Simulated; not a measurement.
# Bands by layer and vacuum level of bilayer T-HfS2, part 4 of 4

Wanted: the bands by layer, the work function or ionisation potential, and valence spectra of bilayer T-HfS2.

DFT, PBE, plane-wave PAW, default files, scalar-relativistic (the session's first sound run).

So far, gap on the k-mesh (eV): step 2 (the crystal that the slab is cut from) 1.19.

## (6) With LDA

This step: DFT, LDA, plane-wave PAW, default files, scalar-relativistic.

The run is repeated with LDA on the same cell, to see how much the levels hang on the functional.

Input file input.yaml:

```yaml
crystal:
  lattice:
    - [3.6177267287, 0.0, 0.0]
    - [-1.8088633644, 3.133043251, 0.0]
    - [0.0, 0.0, 23.9143686843]
  atoms:
    - { symbol: S, position: [0.3333333333, 0.6666666667, 0.6812929375] }
    - { symbol: Hf, position: [0.0, 0.0, 0.620486412] }
    - { symbol: S, position: [0.6666666667, 0.3333333333, 0.5598019487] }
    - { symbol: S, position: [0.3333333333, 0.6666666667, 0.4401980513] }
    - { symbol: Hf, position: [0.0, 0.0, 0.379513588] }
    - { symbol: S, position: [0.6666666667, 0.3333333333, 0.3187070625] }
kpoints:
  mp_grid: { grid: [12, 12, 1] }
scf:
  occupations: { method: fermi_dirac, width: 0.02 }
  n_extra_bands: 9
hamiltonian:
  xc: lda
  pseudopotentials: { kind: paw }
output:
  forces: true
  write_potential: true
  volumetric_format: []
  eigenstates:
    kpoints:
      - [0.33333333, 0.33333333, 0.0]
      - [0.31666667, 0.31666667, 0.0]
      - [0.3, 0.3, 0.0]
      - [0.28333333, 0.28333333, 0.0]
      - [0.26666667, 0.26666667, 0.0]
      - [0.25, 0.25, 0.0]
      # [... 40 more points ...]
      - [0.36666667, 0.26666667, 0.0]
      - [0.35, 0.3, 0.0]
    e_range: [-8.0, 6.0]
    unfold:
      supercell_matrix: [[1, 0, 0], [0, 1, 0], [0, 0, 1]]
      layers:
        axis: 3
        edges: [0.151444, 0.409856, 0.409956, 0.590043, 0.590143, 0.848556]
```

Command:

```sh
> dft run input.yaml --threads 4 --pin off --max-ram 12288MiB --backend cpu --events-out ev --progress --plain --runs-dir out
```

Numbers of over 12 decimals in the logs are rounded to 6 here.

Output:

```text
[...]
Crystal: 6 atoms, lattice volume = 271.057 Å³
Basis set: ecut = 420 eV, 5203 PW (Γ)
Bands: 47, of which v1, the nominal top of the filled ones, is band 38 counted from 1 (37 counted from 0)
Symmetry: 12 space group operations
[...]
k-points: 19 of 144
[...]
SCF iter   1: F=—  HF=-34441.188024 eV  |F-HF|=—  |Δ(HF+E_count)|=         —  Δρ=5.29e-3  dr2=1.38e-1  ethr=1.77e-3  ⟨swp⟩=8.1  Hψ=3815  notcnv=0
[...]
SCF iter   8: F=-34441.159335 eV  HF=-34441.159335 eV  |F-HF|=4.79e-9  |Δ(HF+E_count)|=   1.38e-7  Δρ=3.12e-6  dr2=3.92e-8  ethr=1.32e-10  ⟨swp⟩=16.0  Hψ=8092  notcnv=0
SCF 1 converged in 8 iterations: F = -34441.159335 eV  dr2 = 3.92e-8
[...]
SCF converged after 8 iterations
Free energy (F): -34441.159335 eV
[...]
Internal energy: -34441.159335 eV  (E = F + TS)
E sigma→0 (E₀):  -34441.159335 eV
Fermi energy:    1.544900 eV
[...]
--- Forces (eV/Å), atoms counted from 1 ---
  atom   1  S      0.00000000     0.00000000    -0.47862162
  atom   2  Hf    -0.00000000    -0.00000000     0.05806365
  atom   3  S     -0.00000000    -0.00000000     0.38629640
  atom   4  S      0.00000000     0.00000000    -0.38629640
  atom   5  Hf     0.00000000     0.00000000    -0.05806365
  atom   6  S     -0.00000000    -0.00000000     0.47862162
  max |Σ_I F_I| component: 1.11e-16 eV/Å
--- Band table (eV; the first three rows and the last of 19) ---
  k-point 0: bands = [... 34 lower, 0.9633, 0.9633, 1.0547, 1.0547, 2.9000, 2.9000, 2.9291, 2.9291, ... 5 higher]
  k-point 1: bands = [... 34 lower, 0.5178, 0.7405, 0.7858, 0.8478, 2.9268, 2.9633, 3.1637, 3.1940, ... 5 higher]
  k-point 2: bands = [... 34 lower, 0.2636, 0.3365, 0.4594, 0.8194, 2.7674, 2.7922, 3.7013, 3.7119, ... 5 higher]
  k-point 18: bands = [... 34 lower, -0.9995, -0.7918, -0.7918, -0.6628, 3.6010, 3.7161, 4.3679, 4.3679, ... 5 higher]
```

Elapsed: 12 s, on 4 threads of Arm Neoverse V1, shared host; peak memory 0.72 GiB.

This step gave:

| Item | Value |
| --- | --- |
| free energy | -34441.1593 eV |
| Fermi energy | 1.545 eV |
| gap on the k-mesh | 0.9923 eV |
| ionisation potential, upper face | 6.476 eV |
| upper vacuum level less the lowest empty level (Kohn–Sham affinity) | 5.483 eV |
| ionisation potential, lower face | 6.476 eV |

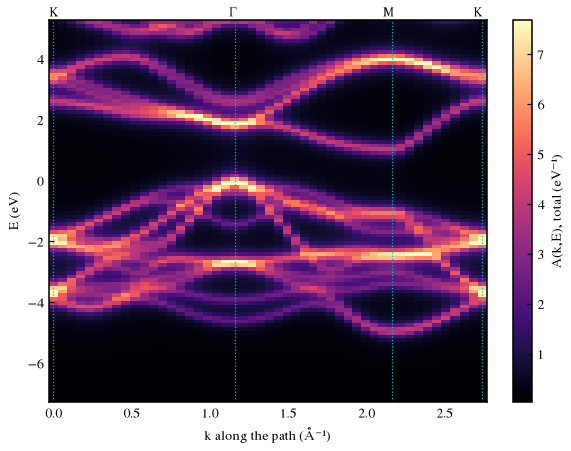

A(k,E), total over k along the path and E. Zero: valence-band maximum.

Peaks of A(k,E) at the labelled points: for each region the eleven nearest the zero at most, each over 6 % of that point's highest, and the highest may be left out; weight and spread sum the levels within three half widths or 0.3 eV, so near peaks share levels. Peaks of the spectral function, the first 40 of 62 rows:

| point | weight on | E (eV) | A (1/eV) | weight near the peak | rms spread of levels (eV) |
| --- | --- | --- | --- | --- | --- |
| K | total | -3.69 | 8.145 | 6 | 0.163 |
| K | total | -2.03 | 8.32 | 6 | 0.135 |
| K | total | -1.87 | 7.734 | 6 | 0.135 |
| K | total | 2.61 | 4.021 | 2 | 0.058 |
| K | total | 3.35 | 5.858 | 4 | 0.112 |
| K | total | 3.51 | 5.814 | 4 | 0.112 |
| K | top | -3.55 | 2.461 | 1.794 | 0.169 |
| K | top | -2.03 | 2.699 | 1.889 | 0.131 |
| K | top | 2.61 | 1.618 | 0.806 | 0.058 |
| K | top | 3.35 | 2.343 | 1.603 | 0.112 |
| K | top | 3.51 | 2.33 | 1.603 | 0.112 |
| K | middle | -3.71 | 3.863 | 2.409 | 0.138 |
| K | middle | -2.03 | 2.918 | 2.219 | 0.142 |
| K | middle | -1.85 | 2.835 | 2.219 | 0.142 |
| K | middle | 2.61 | 0.783 | 0.387 | 0.058 |
| K | middle | 3.33 | 1.169 | 0.793 | 0.112 |
| K | middle | 3.51 | 1.149 | 0.793 | 0.112 |
| Γ | total | -4.61 | 2.293 | 1 | 0 |
| Γ | total | -3.91 | 2.375 | 1 | 0 |
| Γ | total | -2.71 | 8.51 | 4 | 0.014 |
| Γ | total | -1.43 | 2.416 | 1 | 0 |
| Γ | total | -0.05 | 8.245 | 5 | 0.142 |
| Γ | total | 1.87 | 8.637 | 4 | 0.015 |
| Γ | total | 2.57 | 3.685 | 2 | 0.082 |
| Γ | top | -4.61 | 0.727 | 0.313 | 0 |
| Γ | top | -3.91 | 0.907 | 0.388 | 0 |
| Γ | top | -2.71 | 2.923 | 1.375 | 0.014 |
| Γ | top | -1.43 | 0.792 | 0.329 | 0 |
| Γ | top | -0.05 | 2.269 | 1.397 | 0.146 |
| Γ | top | 1.87 | 3.466 | 1.617 | 0.015 |
| Γ | top | 2.55 | 1.201 | 0.627 | 0.082 |
| Γ | middle | -4.61 | 0.837 | 0.373 | 0 |
| Γ | middle | -3.91 | 0.561 | 0.223 | 0 |
| Γ | middle | -2.71 | 2.659 | 1.248 | 0.014 |
| Γ | middle | -1.43 | 0.83 | 0.341 | 0 |
| Γ | middle | -0.05 | 3.704 | 2.204 | 0.135 |
| Γ | middle | 1.87 | 1.697 | 0.763 | 0.015 |
| Γ | middle | 2.63 | 1.317 | 0.745 | 0.081 |
| M | total | -4.93 | 4.113 | 2 | 0.034 |
| M | total | -3.39 | 2.715 | 2 | 0.195 |

From the valence-band maximum. Planar mean, electrostatic potential against z:

| z (Å) | planar mean, electrostatic potential (eV) |
| --- | --- |
| 0.0 | 6.48 |
| 2.5 | 6.48 |
| 5.0 | 6.47 |
| 7.5 | -4.36 |
| 10.0 | -5.80 |
| 12.5 | 3.85 |
| 15.0 | -9.58 |
| 17.5 | 5.58 |
| 20.0 | 6.48 |
| 22.5 | 6.48 |

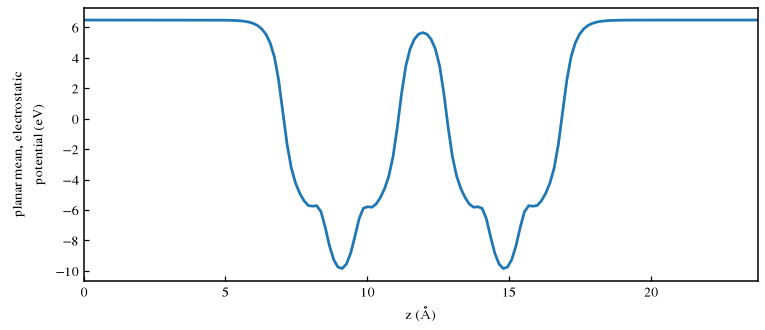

Planar mean, electrostatic potential against z.

Levels are drawn here with a half width of 0.15 eV, so heights of A(k,E) don't compare between steps with other widths.

Side by side:

| quantity | this run | base run | difference |
| --- | --- | --- | --- |
| ionisation potential, upper face (eV) | 6.4756 | 6.3275 | 0.148 |
| upper vacuum level less the lowest empty level (Kohn–Sham affinity) (eV) | 5.4834 | 5.1756 | 0.308 |
| gap on the k-mesh (eV) | 0.99225 | 1.1519 | -0.160 |

The two runs differ clearly in the gap on the k-mesh: 0.992 eV against 1.15 eV.

## (7) Summary of results

| Property | Result |
| --- | --- |
| ionisation potential | 6.33 eV |
| electron affinity (Kohn–Sham) | 5.18 eV |

What this shows: The valence top of bilayer T-HfS2 lies 6.33 eV below the vacuum and the lowest empty level 5.18 eV without spin–orbit coupling (6.26 and 5.17 eV with it). The gap on the path is indirect, from Γ to M; with spin–orbit coupling it is indirect, from Γ to M, 1.09 eV. At 21.2 eV the valence spectrum has its highest listed peaks within 9.85 eV at 1.2 eV (S 3p), 2.4 eV (S 3p) and 3.3 eV (S 3p). At 1486.7 eV the valence spectrum has its highest listed peak within 13 eV at 11.9 eV (Hf 4f). The shell named is the one with most of the intensity, cross sections included, not always the one with most states there. In the main run, from 1486.7 eV towards hard X-rays the S 3s share grows by 17 points, as its cross section falls more slowly with photon energy than those of the shells it gains on. With spin-orbit coupling on, the ionisation potential moves from 6.33 to 6.26 eV. With LDA, the ionisation potential moves from 6.33 to 6.48 eV. The structure comes from a computed Materials Project entry, not from a measurement. Semilocal functionals put filled localised shells such as Hf 4f too near the top of the filled states. The affinity uses the Kohn–Sham gap, which is too small, so the true affinity is lower and the true ionisation potential usually higher.

[Logs are printed without paths, hosts, clocks, repeated set-up lines and the standing remarks that a program may print on its own settings, such as how far it seeks lower states.]

[Hosts, paths, dates, database ids (printed as entryN), source tags and the programs' standing remarks are cut or masked in the printed files.]

[Maps of the electrostatic potential energy from the program leave out the sawtooth potential of an applied field or a dipole correction, so their vacuum need not be flat; work functions include it.]
